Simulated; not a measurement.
# ZnSe (F-43m): Zn_i (4-fold void), q = +2, part 2 of 2

Wanted: the geometry of Zn_i (4-fold void) at charge +2 in ZnSe (F-43m), and the states that it brings. We take a cell of 54 host atoms with 1 Zn put in.

Plane-wave PAW DFT, r2SCAN; relaxation and single points of a defect supercell at fixed charge in a uniform background.

So far: The starting structure; Geometry, r2SCAN.

## (3) Single point

Level of this step: plane-wave PAW DFT, r2SCAN; single point of a charged defect supercell on the structure relaxed with r2SCAN; PAW set soft_1.

The relaxed structure is kept and the sampling changed to a 2×2×2 shifted mesh. This run also reports how far each state near the gap is spread.

The sampling is now a 2×2×2 shifted mesh.

The input, qp2.point/input.yaml:

```yaml
crystal:
  checkpoint: "../qp2.relax.run"
  host: checkpoint
total_charge: 2
basis:
  ecutwfc: 500
  xc_grid: 2
hamiltonian:
  xc: r2scan
  pseudopotentials: { kind: paw, paw: { folder: soft_1 } }
kpoints:
  mp_grid: { grid: [2, 2, 2], shift: [0.5, 0.5, 0.5] }
scf:
  occupations: { method: fermi_dirac, width: 0.01 }
  max_iter: 60
output:
  forces: true
  eigenvalues: true
  charged_corrections:
    epsilon: 7.48
    static_epsilon: 10.54
    defect_position: [0.166667, 0.833333, 0.833333]
  eigenstates: { localisation: true }
  populations: true
checkpoint:
  read: "../qp2.relax.run"
  write: "../qp2.point.run"
  compress: false
  write_wavefunctions: false
  write_every: 100000
```

Started as:

```sh
$ dft run input.yaml --threads 5 --pin off --max-ram 37683MiB --backend cuda --events-out ev --progress --plain --runs-dir out
```

Numbers of over 12 decimals in the logs are rounded to 6 here.

The log of the run:

```text
[...]
crystal.checkpoint: the structure is that of <dir>, a `relax` run, at its step 6: its result, under r2scan at a charge of 2 e; 55 atoms read, 0 with a starting moment; crystal.structure_sha256 for this input is
[...]
GPU FFT provider: cuFFT
GPU libraries: cuBLAS 13.8.2, cuFFT 12.4.0, cuSOLVER 12.3.4
Crystal: 55 atoms, lattice volume = 1227.092 Å³
Basis set: ecut = 500 eV, 30923 PW (Γ), exchange–correlation on 180×180×180 points (8 copies of the dense FFT grid, shifted against one another)
Bands: 460, of which v1, the nominal top of the filled ones, is band 383 counted from 1 (382 counted from 0)
Symmetry: 1 space group operations
[...]
k-points: 4 of 8 (time reversal used)
[...]
Stability of the state it starts from, as read at its close in the unpolarized treatment: not read negative (Ritz values of 1 − χ₀K, real part plus size of imaginary part, from 0.96 to 1.1, by its mixing steps under no symmetry)
[...]
GPU buffer pool allocated for 729000 grid points (all kernels)
[...]
SCF iter   9: F=-241088.179265 eV  HF=-241088.179265 eV  |F-HF|=3.81e-9  |Δ(HF+E_count)|=   2.16e-8  Δρ=1.48e-6  dr2=1.89e-8  dr2_τ=2.46e-10  ethr=8.56e-12  ⟨swp⟩=4.0  Hψ=6449  notcnv=0
SCF 1 converged in 9 iterations: F = -241088.179265 eV  dr2 = 1.89e-8
[...]
SCF converged after 9 iterations
Free energy (F): -241088.179265 eV
[...]
Internal energy: -241088.179265 eV  (E = F + TS)
E sigma→0 (E₀):  -241088.179265 eV
Fermi energy:    7.396897 eV
[...]
--- Forces (eV/Å), atoms counted from 1 ---
  atom   1  Zn    -0.02085395    -0.02884035    -0.01934685
  atom   2  Se     0.01811507     0.02353351     0.02135680
  [... 2 atoms left out ...]
  atom   5  Zn    -0.04098600    -0.01151533    -0.04060868
  atom   6  Se     0.09641639    -0.04942601     0.09165212
  [... 6 atoms left out ...]
  atom  13  Zn    -0.03761523    -0.03407275    -0.01044149
  atom  14  Se     0.08902612     0.09083205    -0.04901781
  [... 3 atoms left out ...]
  atom  18  Se     0.00755139     0.01012861     0.00312415
  [... 4 atoms left out ...]
  atom  23  Zn    -0.01799992    -0.02892085    -0.01820058
  [... 11 atoms left out ...]
  atom  35  Zn    -0.01025945    -0.03096825    -0.03500311
  atom  36  Se    -0.05013078     0.09641435     0.08869163
  [... 18 atoms left out ...]
  atom  55  Zn    -0.00528329    -0.00612763    -0.00491464
  max |Σ_I F_I| component: 5.48e-4 eV/Å
--- Charged-cell corrections in eV (Makov–Payne, q = +2.000 e, ε = 7.480 of the electrons, 10.540 with the ions) ---
[...]
E_corr1          = +1.038710  (monopole, q²α_M/2εL)
  F Makov-Payne    = n/a  (the rows are of the electrons' constant alone; dft place-levels tells what screens the charge)
[...]
--- Band table (eV) ---
[...]
[... further k-points left out ...]
--- Löwdin populations: 55 sites ---
  site symbol       q [e]
     0     Zn     10.7150
     1     Se     17.0836
  [... 2 atoms left out ...]
     4     Zn     10.7147
     5     Se     17.1034
  [... 6 atoms left out ...]
    12     Zn     10.7150
    13     Se     17.1024
  [... 3 atoms left out ...]
    17     Se     17.1046
  [... 4 atoms left out ...]
    22     Zn     10.7147
  [... 11 atoms left out ...]
    34     Zn     10.7148
    35     Se     17.1028
  [... 18 atoms left out ...]
    54     Zn     10.7170
  spilling = 0.006553 (of n_electrons = 766.000000)
```

Elapsed: 12 s, on 1 × NVIDIA H100 80GB HBM3 with 5 threads of AMD EPYC 7R13 (Zen 3), shared host; peak memory 2.9 GiB.

Under r2SCAN at a 2×2×2 shifted mesh the largest force component on this structure is 0.10 eV/Å.

States next to the filling edge at the first k-point, on the run's own zero (eigenstates.tsv). The participation number counts the atoms that a state is spread over, of 55; bands count from 0.

```
spin  band  energy (eV)  occupation  participation  largest share on  share
both   377        5.747        2.00           37.6              Se46   0.05
both   378        5.748        2.00           35.6              Se50   0.04
both   379        5.930        2.00           41.8              Se46   0.04
both   380        5.930        2.00           41.8              Se46   0.04
both   381        6.351        2.00           39.0              Se40   0.04
both   382        6.352        2.00           39.0              Se44   0.04
both   383        8.435        0.00           11.4              Zn55   0.20
both   384        8.912        0.00           48.8              Zn13   0.04
both   385        9.556        0.00           44.5              Zn17   0.06
both   386        9.713        0.00           46.9              Zn17   0.03
both   387        9.914        0.00           38.3              Zn15   0.06
```

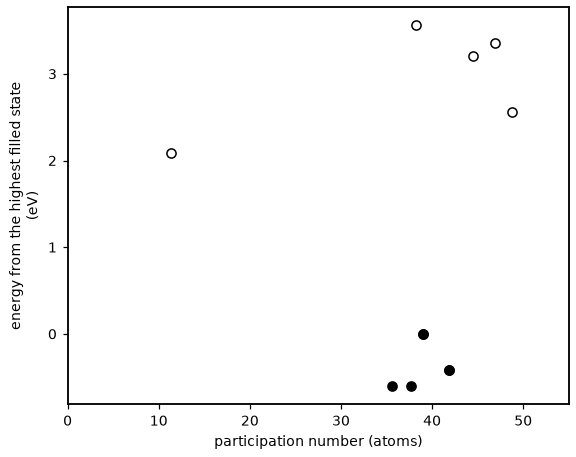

States next to the filling edge at the first k-point: energy against spread. Filled marks are occupied, open marks empty.

Under r2SCAN at the first k-point of a 2×2×2 shifted mesh, the highest filled state is spread over 39 of 55 atoms, and the lowest empty one, 2.08 eV above it, is spread over 11 of 55 atoms.

Valence electrons by atom (Löwdin), nearest atoms first, with the excess over far atoms of the same element, which can also hold differences between inequivalent host sites (the log counts sites from 0):

```
atom  distance from the centre (Å)  electrons  excess
Zn55                          0.01     10.717   0.018
 Se6                          2.45     17.103   0.023
Se36                          2.45     17.103   0.023
Se14                          2.46     17.102   0.023
Se18                          2.46     17.105   0.025
Zn35                          2.98     10.715   0.015
 Zn5                          2.98     10.715   0.015
Zn13                          2.98     10.715   0.016
```

From the caveats of place-levels on the r2SCAN run of this state at a 2×2×2 shifted mesh, each cut to its opening words:

- charge +2: it parts from the run at its places by a charge that spreads by about 1.7 Å along one vector (1.7 Å or more is wide), by its potential at epsilon 7.48, taken [...]
- charge +2: its alignment with the host at atomic sites is doubtful: the mean over the far sites moves by -0.1316 eV from their farther parts to their nearer, more than [...]

## (4) Summary of results

- charge: +2
- total moment: none, the run has no spin polarisation
- energy gained in the first finished relaxation of this state as set up: 1.15 eV, from the start as set up
- largest displacement from the places given at the start: 0.18 Å
- neighbours of Zn55: Se 2.45, Se 2.45, Se 2.45, Se 2.46, Zn 2.97, Zn 2.98, Zn 2.98, Zn 2.99, Zn 2.99, Zn 2.99 Å
- correction by place-levels, image charge and alignment (r2SCAN): 0.97 eV
- highest filled state at the first k-point: spread over 39 of 55 atoms
- lowest empty state at the first k-point: 2.08 eV above it, spread over 11 of 55 atoms

**Reading.** At charge +2 the cell relaxes by 1.15 eV from its start (a figure that depends in part on that start) in its first finished relaxation; after the last one (r2SCAN) atoms stand up to 0.18 Å from the places given at the start; at the first k-point the highest filled state is spread over 39 of 55 atoms and the lowest empty one lies 2.08 eV above it. place-levels (r2SCAN) holds charge +2 at 0 μB, and puts (+2/+1) at 1.79 eV above the valence top, with a gap of 1.86 eV. The energy fell by 1.150 eV from the randomly displaced start; against the sites as typed, Zn15 ends farthest off, by 0.18 Å, once the mean shift is taken out. Against a neutral run at the same places, place-levels reads the difference in charge as narrow (1.70 Å where it is widest against the cell, wide from 1.70 Å); the carrier so read can be that of either run. Limits: r2SCAN makes the gap too small and tends to spread out bound carriers.

[Logs are printed without paths, hosts, clocks, repeated set-up lines and the standing remarks that a program may print on its own settings, such as how far it seeks lower states.]

[Hosts, paths, dates, database ids (printed as entryN), source tags and the programs' standing remarks are cut or masked in the printed files.]

[A defect's name tells the site on which it was built; relaxed atoms can leave that site.]

[For some hosts the program warned that the k-mesh of the response run may be too coarse for force constants and the static dielectric constant; such warnings are not shown here.]
